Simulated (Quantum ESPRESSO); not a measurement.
# Near-edge structure at the O K edge of TiZnO3 (R3c), part 3 of 4

Aim: the near-edge shape at the O K edge of TiZnO3 (R3c), and what the core hole does to it.

Quantum ESPRESSO 7.5; X-ray absorption near-edge structure, plane-wave PAW LDA, one-electron final states by a Lanczos continued fraction.

So far. Step 2 (Ground state of the crystal): The mesh shows a gap of 2.84 eV, so the hole is first treated in a charged cell, without the excited electron. Step 3 (Spectrum without a core hole, O atom 5): Main maxima below 24 eV (height): 0.7 eV (1.45), 3.9 eV (2.05), 6.6 eV (1.02), 9.0 eV (1.60), 12.5 eV (1.61) and 16.1 eV (0.78). A K edge sees empty p states; the first features are O p mixed into the empty d states of the Ti neighbours, and the broad ones above probably into the cations' higher empty bands.

## (8) Spectrum with FCH, O atom 5

The Lanczos recursion gives the spectrum without computing empty bands; each polarisation needs a run of its own on the full k mesh. xe0 is set between filled and empty states, and states below it are cut. The file of filecore holds the core orbital, taken from the hole-free data set.

The input, xspectra.in:

```
&input_xspectra
   calculation='xanes_dipole', edge='K'
   prefix='x', outdir='tmp', xiabs=3, xe0=9.3308
   xonly_plot=.false., x_save_file='xanes.sav'
   xniter=3000, xcheck_conv=20, xerror=0.005
   xcoordcrys=.false., xepsilon(1)=1, xepsilon(2)=0, xepsilon(3)=0
/
&plot
   xnepoint=413, xemin=-10, xemax=45, terminator=.true., cut_occ_states=.true.
   xgamma=0.4
/
&pseudos
   filecore='../O.wfc'
/
&cut_occ
   cut_desmooth=0.1, cut_stepl=0.05, cut_stepu=0.05, cut_ierror=1e-5
/
6 6 6 0 0 0
```

xspectra_1.in, as its differences from xspectra.in of step 8:

```diff
@@ -5,3 +5,3 @@
    xniter=3000, xcheck_conv=20, xerror=0.005
-   xcoordcrys=.false., xepsilon(1)=1, xepsilon(2)=0, xepsilon(3)=0
+   xcoordcrys=.false., xepsilon(1)=0, xepsilon(2)=1, xepsilon(3)=0
 /
```

xspectra_2.in, as its differences from xspectra_1.in of step 8:

```diff
@@ -5,3 +5,3 @@
    xniter=3000, xcheck_conv=20, xerror=0.005
-   xcoordcrys=.false., xepsilon(1)=0, xepsilon(2)=1, xepsilon(3)=0
+   xcoordcrys=.false., xepsilon(1)=0, xepsilon(2)=0, xepsilon(3)=1
 /
```

The run is started by

```bash
> OMP_NUM_THREADS=1 mpirun --oversubscribe --bind-to none -np 4 xspectra.x -nk 4 -in xspectra.in > xspectra.out
```

What it wrote:

```text
     [... banner and references ...]
Reading input_file

     calculation: xanes_dipole

     xepsilon  [cartesian coordinates]:   1.000000   0.000000   0.000000

     xonly_plot: FALSE
        => complete calculation: Lanczos + spectrum plot

     filecore (core-wavefunction file): ../O.wfc

     main plot parameters:
        cut_occ_states: TRUE
        gamma_mode:  constant
        -> using xgamma [eV]:  0.40
        xemin [eV]: -10.00
        xemax [eV]:  45.00
        xnepoint:  413
        xe0 [eV]:   9.330800 (energy zero read in input file)

     WARNING: variable ef_r is obsolete

                      Reading SCF save directory: x.save

     tmp/x.save/

     Exchange-correlation= PZ
                           (   1   1   0   0   0   0   0)

     G-vector sticks info

                           Getting the Fermi energy

     From SCF save directory:
        ehomo [eV]:    8.0556 (highest occupied level)
        elumo [eV]:   10.6060 (lowest occupied level)
        ef    [eV]:    8.0556

     -> ef (in eV) will be written in x_save_file

                           Energy zero of the spectrum

     -> ef will NOT be used as energy zero of the spectrum
       (because xe0 read in input file)

     G-vector sticks info

     bravais-lattice index     =            0
     lattice parameter (alat)  =       9.7168  a.u.
     unit-cell volume          =     718.5920 (a.u.)^3
     number of atoms/cell      =           10
     number of atomic types    =            4
     number of electrons       =        84.00
     number of Kohn-Sham states=           46
     kinetic-energy cutoff     =      52.0000  Ry
     charge density cutoff     =     560.0000  Ry
     Exchange-correlation= PZ
                           (   1   1   0   0   0   0   0)

     celldm(1)=   9.716805  celldm(2)=   0.000000  celldm(3)=   0.000000
     celldm(4)=   0.000000  celldm(5)=   0.000000  celldm(6)=   0.000000

     crystal axes: (cart. coord. in units of alat)
               a(1) = (  -0.500000   0.866025   0.000000 )
               a(2) = (   0.500000   0.866025   0.000000 )
               a(3) = (  -0.500000  -0.288675  -0.904443 )

     reciprocal axes: (cart. coord. in units 2 pi/alat)
               b(1) = ( -1.000000  0.577350  0.368551 )
               b(2) = (  1.000000  0.577350 -0.737102 )
               b(3) = (  0.000000  0.000000 -1.105653 )

     PseudoPot. #1 for Zn:     Pseudo is Projector augmented-wave + core cor, Zval = 12.0

     PseudoPot. #2 for Ti:     Pseudo is Projector augmented-wave + core cor, Zval = 12.0

     ../pp/O.lda-n-kjpaw-1sch.UPF
     Pseudo is Projector augmented-wave + core cor, Zval =  7.0
     Shape of augmentation charge: PSQ
     Using radial grid of 1095 points,  4 beta functions with:
                l(1) =   0
                l(2) =   0
                l(3) =   1
                l(4) =   1
     Q(r) pseudized with 0 coefficients

     ../pp/O.lda-n-kjpaw.UPF
     Pseudo is Projector augmented-wave + core cor, Zval =  6.0
     Shape of augmentation charge: PSQ
     Using radial grid of 1095 points,  4 beta functions with:
                l(1) =   0
                l(2) =   0
                l(3) =   1
                l(4) =   1
     Q(r) pseudized with 0 coefficients

     atomic species   valence    mass     pseudopotential
     Zn               12.00     1.00000     Zn( 1.00)
     Ti               12.00     1.00000     Ti( 1.00)
     O0                7.00     1.00000     O ( 1.00)
     O                 6.00     1.00000     O ( 1.00)

     No symmetry found

   Cartesian axes

     site n.     atom                  positions (alat units)
         1        Zn     tau(   1) = (  -0.5000000   0.8660254  -0.7589101  )
         2        Zn     tau(   2) = (  -0.0000000   0.5773503  -0.3066885  )
         3        Ti     tau(   3) = (  -0.5000000   0.8660254  -0.0027513  )
         4        Ti     tau(   4) = (  -0.5000000   0.2886751  -0.4549729  )
         5        O0     tau(   5) = (  -0.3076550   1.1250115  -0.1716253  )
[...]
7        O      tau(   7) = (  -0.3718840   0.5699567  -0.1716253  )
         8        O      tau(   8) = (  -0.6923450   0.5476612  -0.6238469  )
         9        O      tau(   9) = (  -0.1281160   0.8586319  -0.6238469  )
        10        O      tau(  10) = (  -0.1795390   0.3257578  -0.6238469  )

     number of k points=   216

     Number of k-points >= 100: set verbosity='high' to print them.

     Dense  grid:   160819 G-vectors     FFT dimensions: (  75,  75,  80)

     Smooth grid:    36449 G-vectors     FFT dimensions: (  45,  45,  48)

     The potential is recalculated from file :
     tmp/x.save/charge-density

     Starting wfcs are   62 atomic wfcs
     Checking if some PAW data can be deallocated...

               Reading core wavefunction file for the absorbing atom

     ../O.wfc successfully read

                              Attributing the PAW radii
                     for the absorbing atom [units: Bohr radius]

        PAW proj 1: r_paw(l= 0)= 1.95  (1.5*r_cut)
        PAW proj 2: r_paw(l= 0)= 1.95  (1.5*r_cut)
        PAW proj 3: r_paw(l= 1)= 2.03  (1.5*r_cut)
        PAW proj 4: r_paw(l= 1)= 2.03  (1.5*r_cut)

        NB: The calculation will not necessary use all these r_paw values.
            - For a edge in the electric-dipole approximation,
              only the r_paw(l=1) values are used.
            - For a K edge in the electric-quadrupole approximation,
              only the r_paw(l=2) values are used.

            - For a L2 or L3 edge in the electric-quadrupole approximation,

              all projectors (s, p and d) are used.

     init_gipaw_1: projectors nearly linearly dependent:
     ntyp =  2, l/n1/n2 =  2 2 1  0.99072326

                          Starting XANES calculation
                     in the electric dipole approximation

     Method of calculation based on the Lanczos recursion algorithm
        - STEP 1: Construction of a kpoint-dependent Lanczos basis,
          in which the Hamiltonian is tridiagonal (each 'iter'
          corresponds to the calculation of one more Lanczos vector)
        - STEP 2: Calculation of the cross-section as a continued fraction
          averaged over the k-points.

     ... Begin STEP 1 ...

        Radial transition matrix element(s) used in the calculation of the
        initial vector of the Lanczos basis (|tilde{phi}_abs> normalized)
        | For PAW proj. (l=1) #1: radial matrix element =   0.161351071
        | For PAW proj. (l=1) #2: radial matrix element =   0.207521030

NB: the    54 k-point are not all listed below because npool=  4
        |-------------------------------------------------------------
        ! k-point #     1:  ( 0.0000,  0.0000,  0.0000),  0.0093,   1
        |-------------------------------------------------------------
 okvan= T
        |   Norm of the initial Lanczos vector: 0.11121266E+00
        |   Estimated error at iter     20:   1.00538163
        |   Estimated error at iter     40:   0.45725816
        |   Estimated error at iter     60:   0.23837909
        |   Estimated error at iter     80:   0.09431725
        |   Estimated error at iter    100:   0.06719197
[...]
!   => CONVERGED at iter    380 with error=  0.00371002
        |-------------------------------------------------------------
        ! k-point #     2:  ( 0.0000,  0.0000, -0.1843),  0.0093,   1
        |-------------------------------------------------------------
 okvan= T
        |   Norm of the initial Lanczos vector: 0.11121068E+00
[...]
!   => CONVERGED at iter    400 with error=  0.00489469
        |-------------------------------------------------------------
     [... 51 further k-points ...]
        ! k-point #    54:  ( 0.1667,  0.2887, -1.1057),  0.0093,   1
        |-------------------------------------------------------------
 okvan= T
        |   Norm of the initial Lanczos vector: 0.11120302E+00
[...]
|   Estimated error at iter    500:   0.00734035
        |   Estimated error at iter    520:   0.00640574
        |   Estimated error at iter    540:   0.00620649
        !   => CONVERGED at iter    560 with error=  0.00296791

     Results of STEP 1 successfully written in x_save_file
     x_save_file name:
     ->  xanes.sav
     x_save_file version:  2

     ... End STEP 1 ...

     ... Begin STEP 2 ...

     The spectrum is calculated using the following parameters:
        xe0 [eV]:    9.3308
        the occupied states are elimintate from the spectrum
        xemin [eV]: -10.00
        xemax [eV]:  45.00
        xnepoint:  413
        constant broadening parameter [eV]:    0.400
        Core level energy [eV]:  -543.1
         (from electron binding energy of neutral atoms in X-ray data booklet)

     Cross-section successfully written in xanes.dat

     ... End STEP 2 ...

                                END JOB XSpectra
```

Run time: 3.3 min. Hardware: 4 MPI ranks of AMD EPYC 9R45, shared host; peak memory 0.23 GiB; 13 min of CPU time.

The O K spectrum, O atom 5, full core hole (charged cell) (energy from the lowest empty level; intensity scaled to a mean of 1 over the first 20 eV; the points at xe0, where the cut of filled states can leave a spike, are interpolated; polarised curves are means over the symmetry-equivalent atoms):

| E (eV) | isotropic | ε ⊥ c | ε ∥ c |
| --- | --- | --- | --- |
| -2.0 | 0.08 | 0.08 | 0.09 |
| -0.5 | 0.37 | 0.31 | 0.49 |
| 1.0 | 0.92 | 0.99 | 0.76 |
| 2.5 | 1.45 | 1.62 | 1.11 |
| 4.0 | 1.64 | 1.79 | 1.32 |
| 5.5 | 0.50 | 0.51 | 0.49 |
| 7.0 | 1.17 | 1.09 | 1.35 |
| 8.5 | 1.45 | 1.55 | 1.25 |
| 10.0 | 0.91 | 0.89 | 0.94 |
| 11.5 | 1.57 | 1.53 | 1.66 |
| 13.0 | 1.25 | 1.11 | 1.54 |
| 14.5 | 0.68 | 0.74 | 0.55 |
| 16.0 | 0.68 | 0.79 | 0.47 |
| 17.5 | 0.62 | 0.72 | 0.42 |
| 19.0 | 0.40 | 0.43 | 0.33 |
| 20.5 | 0.39 | 0.38 | 0.41 |
| 22.0 | 0.64 | 0.56 | 0.81 |
| 23.5 | 0.70 | 0.67 | 0.74 |
| 25.0 | 0.71 | 0.72 | 0.69 |
| 26.5 | 0.88 | 0.85 | 0.93 |
| 28.0 | 0.75 | 0.77 | 0.71 |
| 29.5 | 0.74 | 0.81 | 0.60 |
| 31.0 | 0.84 | 0.86 | 0.81 |

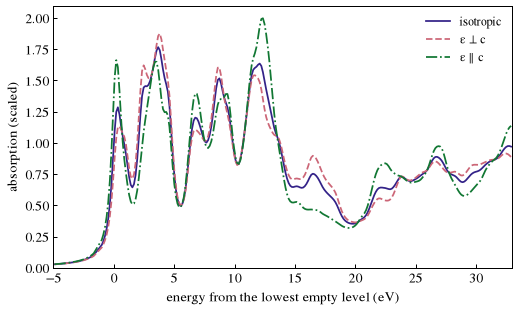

The O K edge, O atom 5, full core hole (charged cell): main maxima at 3.7, 8.7 and 12.1 eV.

Main maxima below 24 eV (height): 0.3 eV (1.29), 3.7 eV (1.77), 6.7 eV (1.20), 8.7 eV (1.52), 12.1 eV (1.64) and 16.5 eV (0.75). A K edge sees empty p states; the first features are O p mixed into the empty d states of the Ti neighbours, and the broad ones above probably into the cations' higher empty bands. Ti is d⁰ and octahedral here, so the pair, 3.3 eV apart, is its t₂g and e_g bands.

The hole costs E(hole) − E(ground) = 523.51 eV, and the lowest empty level of the hole cell lies at 10.61 eV, which puts the zero at 534.12 eV. One term is added: -8.83 eV, since the hole is spin-paired here and a spin-polarised one costs that much less in the free atom (computed apart). The photon energy is then 525.29 eV. The functional and the charged cell's background leave an error in such absolute values: in the free atom LDA prices this hole 4.1 eV below PBE (computed apart), and PBE is itself good to a few eV.

## (9) Another broadening

The final state's lifetime shortens with energy, so measured features broaden above the edge; the saved Lanczos coefficients are redrawn with a width that grows.

The input, xspectra_plot.in:

```
&input_xspectra
   calculation='xanes_dipole', edge='K'
   prefix='x', outdir='tmp', xiabs=3, xe0=9.3308
   xonly_plot=.true., x_save_file='xanes.sav'
   xniter=3000, xcheck_conv=20, xerror=0.005
   xcoordcrys=.false., xepsilon(1)=1, xepsilon(2)=0, xepsilon(3)=0
/
&plot
   xnepoint=413, xemin=-10, xemax=45, terminator=.true., cut_occ_states=.true.
   gamma_mode='variable', gamma_energy(1)=4, gamma_energy(2)=25, gamma_value(1)=0.3, gamma_value(2)=2.5
/
&pseudos
   filecore='../O.wfc'
/
&cut_occ
   cut_desmooth=0.1, cut_stepl=0.05, cut_stepu=0.05, cut_ierror=1e-5
/
6 6 6 0 0 0
```

The run is started by

```bash
> OMP_NUM_THREADS=1 xspectra.x -in xspectra_plot.in > xspectra_plot.out
```

What it wrote:

```text
     [... banner and references ...]
Reading input_file
     -------------------------------------------------------------------------

     calculation: xanes_dipole

     xonly_plot: TRUE
        => only the spectrum plot

     main plot parameters:
        cut_occ_states: TRUE
        gamma_mode:  variable
        -> first, constant up to point ( 4.00, 0.30) [eV]
        -> then, linear up to point (25.00, 2.50) [eV]
        -> finally, constant up to xemax
        xemin [eV]: -10.00
        xemax [eV]:  45.00
        xnepoint:  413
[...]
xemin [eV]: -10.00
        xemax [eV]:  45.00
        xnepoint:  413
        energy-dependent broadening parameter:
         -> first, constant up to point ( 4.00, 0.30) [eV]
         -> then, linear up to point (25.00, 2.50) [eV]
         -> finally, constant up to xemax
        Core level energy [eV]:  -543.1
         (from electron binding energy of neutral atoms in X-ray data booklet)

     Cross-section successfully written in xanes.dat

     -------------------------------------------------------------------------
                                END JOB XSpectra
     -------------------------------------------------------------------------
[key lines of the parts left out:]
Fermi level [eV]:   8.0556
```

Wall time 8.9 s (1 MPI rank); peak memory 0.05 GiB.

With a Lorentzian half width 0.3 eV up to 4 eV, rising linearly to 2.5 eV at 25 eV (counted from xe0, 1.3 eV below the zero used here), the maxima are 0.3 eV (1.48), 2.5 eV (1.56), 3.7 eV (1.78), 8.7 eV (1.24) and 11.8 eV (1.25).

## (10) Another broadening

The saved Lanczos coefficients are redrawn with another constant width, to see how the features depend on it.

Edit xspectra_plot.in of step 9 so:

```diff
@@ -9,3 +9,3 @@
    xnepoint=413, xemin=-10, xemax=45, terminator=.true., cut_occ_states=.true.
-   gamma_mode='variable', gamma_energy(1)=4, gamma_energy(2)=25, gamma_value(1)=0.3, gamma_value(2)=2.5
+   xgamma=0.25
 /
```

What it wrote:

```text
     [... banner and references ...]
Reading input_file
     -------------------------------------------------------------------------

     calculation: xanes_dipole

     xonly_plot: TRUE
        => only the spectrum plot

     main plot parameters:
        cut_occ_states: TRUE
        gamma_mode:  constant
        -> using xgamma [eV]:  0.25
        xemin [eV]: -10.00
        xemax [eV]:  45.00
        xnepoint:  413
        xe0 [eV]:   9.330800 (energy zero read in input file)

     WARNING: variable ef_r is obsolete

[...]
Using the following parameters:
        xe0 [eV]:    9.3308
        the occupied states are elimintate from the spectrum
        xemin [eV]: -10.00
        xemax [eV]:  45.00
        xnepoint:  413
        constant broadening parameter [eV]:    0.250
        Core level energy [eV]:  -543.1
         (from electron binding energy of neutral atoms in X-ray data booklet)

     Cross-section successfully written in xanes.dat

     -------------------------------------------------------------------------
                                END JOB XSpectra
     -------------------------------------------------------------------------
[key lines of the parts left out:]
Fermi level [eV]:   8.0556
```

It took 9 s on 1 MPI rank; peak memory 0.05 GiB.

With a Lorentzian half width 0.25 eV, the maxima are 0.2 eV (1.59), 2.5 eV (1.61), 3.7 eV (1.96), 8.7 eV (1.68), 11.6 eV (1.70) and 12.1 eV (1.75).

## (11) Cell with XCH, O atom 5

The holes are 5.1 Å apart. The excited electron is kept in the cell, where it fills the lowest empty states and screens the hole.

Changed against the first core-hole run: core hole to XCH.

The input, scf.in:

```
&control
   calculation='scf', prefix='x', pseudo_dir='../pp', outdir='tmp', tprnfor=.true.
/
&system
   ibrav=0, nat=10, ntyp=4, nbnd=53
   ecutwfc=52, ecutrho=560
   occupations='smearing', smearing='gaussian', degauss=0.003
/
&electrons
   conv_thr=1.0e-07, electron_maxstep=120
   mixing_beta=0.5
/
ATOMIC_SPECIES
Zn 1.0 Zn.lda-dn-kjpaw.UPF
Ti 1.0 Ti.lda-spn-kjpaw.UPF
O0 1.0 O.lda-n-kjpaw-1sch.UPF
O 1.0 O.lda-n-kjpaw.UPF
CELL_PARAMETERS angstrom
  -2.57095593 4.45302630 0.00000000
  2.57095593 4.45302630 0.00000000
  -2.57095593 -1.48434210 -4.65056689
ATOMIC_POSITIONS crystal
Zn   0.72030300 0.55939400 0.83909100
Zn   0.22030300 0.55939400 0.33909100
Ti   0.99898600 0.00202800 0.00304200
Ti   0.49898600 0.00202800 0.50304200
O0   0.89392800 0.46837600 0.18975800
O    0.27861800 0.82745400 0.18975800
O    0.63769600 0.08368600 0.18975800
O    0.77861800 0.08368600 0.68975800
O    0.39392800 0.82745400 0.68975800
O    0.13769600 0.46837600 0.68975800
K_POINTS automatic
5 5 5 0 0 0
```

The run is started by

```bash
> OMP_NUM_THREADS=1 mpirun --oversubscribe --bind-to none -np 4 pw.x -nk 4 -in scf.in > scf.out
```

What it wrote:

```text
     [... banner and references ...]
[banner, memory and clock lines left out]
G-vector sticks info

     bravais-lattice index     =            0
     lattice parameter (alat)  =       9.7168  a.u.
     unit-cell volume          =     718.5920 (a.u.)^3
     number of atoms/cell      =           10
     number of atomic types    =            4
     number of electrons       =        85.00
     number of Kohn-Sham states=           53
     kinetic-energy cutoff     =      52.0000  Ry
     charge density cutoff     =     560.0000  Ry
     scf convergence threshold =      1.0E-07
     mixing beta               =       0.5000
     number of iterations used =            8  plain     mixing
     Exchange-correlation= SLA  PZ   NOGX NOGC
                           (   1   1   0   0   0   0   0)

     celldm(1)=   9.716805  celldm(2)=   0.000000  celldm(3)=   0.000000
     celldm(4)=   0.000000  celldm(5)=   0.000000  celldm(6)=   0.000000

     crystal axes: (cart. coord. in units of alat)
               a(1) = (  -0.500000   0.866025   0.000000 )
               a(2) = (   0.500000   0.866025   0.000000 )
               a(3) = (  -0.500000  -0.288675  -0.904443 )

     reciprocal axes: (cart. coord. in units 2 pi/alat)
               b(1) = ( -1.000000  0.577350  0.368551 )
               b(2) = (  1.000000  0.577350 -0.737102 )
               b(3) = (  0.000000  0.000000 -1.105653 )

     PseudoPot. #1 for Zn:     Pseudo is Projector augmented-wave + core cor, Zval = 12.0

     PseudoPot. #2 for Ti:     Pseudo is Projector augmented-wave + core cor, Zval = 12.0

     ../pp/O.lda-n-kjpaw-1sch.UPF
[...]
ethr =  1.81E-10,  avg # of iterations =  2.4

     End of self-consistent calculation

          k = 0.0000 0.0000 0.0000 (  4569 PWs)   bands (ev):

   -46.8123 -46.8021 -23.5798 -23.5309 -23.4768 -23.4556 -23.4440 -23.3686
   -12.5397  -8.8778  -7.8809  -7.7064  -7.5259  -7.4341   0.6850   1.1539
     1.4721   2.8864   3.0546   3.2062   3.3835   3.4325   3.4791   3.6087
     3.7090   3.7857   3.8615   3.9010   4.4825   4.9327   5.0387   5.2242
     5.4680   5.6136   5.8855   6.1799   6.9536   7.1484   7.5233   7.6225
     8.0691   8.1035  11.4592  11.5318  11.5740  11.9847  12.2498  12.3568
    12.4611  13.6954  14.0019  14.8703  15.0395

     [... bands of 62 further k-points ...]

     the Fermi energy is    11.5560 ev

!    total energy              =   -1092.46929261 Ry
     total all-electron energy =    -11440.818487 Ry
     estimated scf accuracy    <       0.00000002 Ry
     smearing contrib. (-TS)   =      -0.00099061 Ry
     internal energy E=F+TS    =   -1092.46830199 Ry

     The total energy is F=E-TS. E is the sum of the following terms:
     one-electron contribution =    -255.16985224 Ry
     hartree contribution      =     197.40530382 Ry
     xc contribution           =    -175.64692849 Ry
     ewald contribution        =    -506.29324842 Ry
     one-center paw contrib.   =    -352.76357666 Ry

     convergence has been achieved in  15 iterations

     Forces acting on atoms (cartesian axes, Ry/au):

     atom    1 type  1   force =     0.03076391    0.00149099    0.02703902
     atom    2 type  1   force =    -0.02732103    0.04634924   -0.03415907
     atom    3 type  2   force =    -0.06643976   -0.09638659    0.11472637
[...]
atom    9 type  4   force =    -0.00786564   -0.00621782   -0.01054359
     atom   10 type  4   force =     0.01944858   -0.00520962   -0.01801475

     Total force =     0.209162     Total SCF correction =     0.000191

     XML data file, charge density, pseudopotentials, collected wavefunctions
```

Wall time 76 s (4 MPI ranks); peak memory 0.33 GiB.

Energy with the hole: -155660.265 eV, cores included.

(Continued in part 4 of 4.)

[Banner, clock and machine lines of the logs are left out without a mark of their own.]

[Logs are printed without paths, hosts, clocks, repeated set-up lines and the standing remarks that a program may print on its own settings, such as how far it seeks lower states.]

[Hosts, paths, dates, database ids (printed as entryN), source tags and the programs' standing remarks are cut or masked in the printed files.]

[Lists of maxima count a maximum above −3 eV only where it reaches 4 % of the highest in the window and stands out from its surroundings by 2 % of it (1.5 % where it reaches 55 %); shoulders and weaker maxima are passed over, and of the rest the first, up to two pre-edge ones and the few strongest are named.]
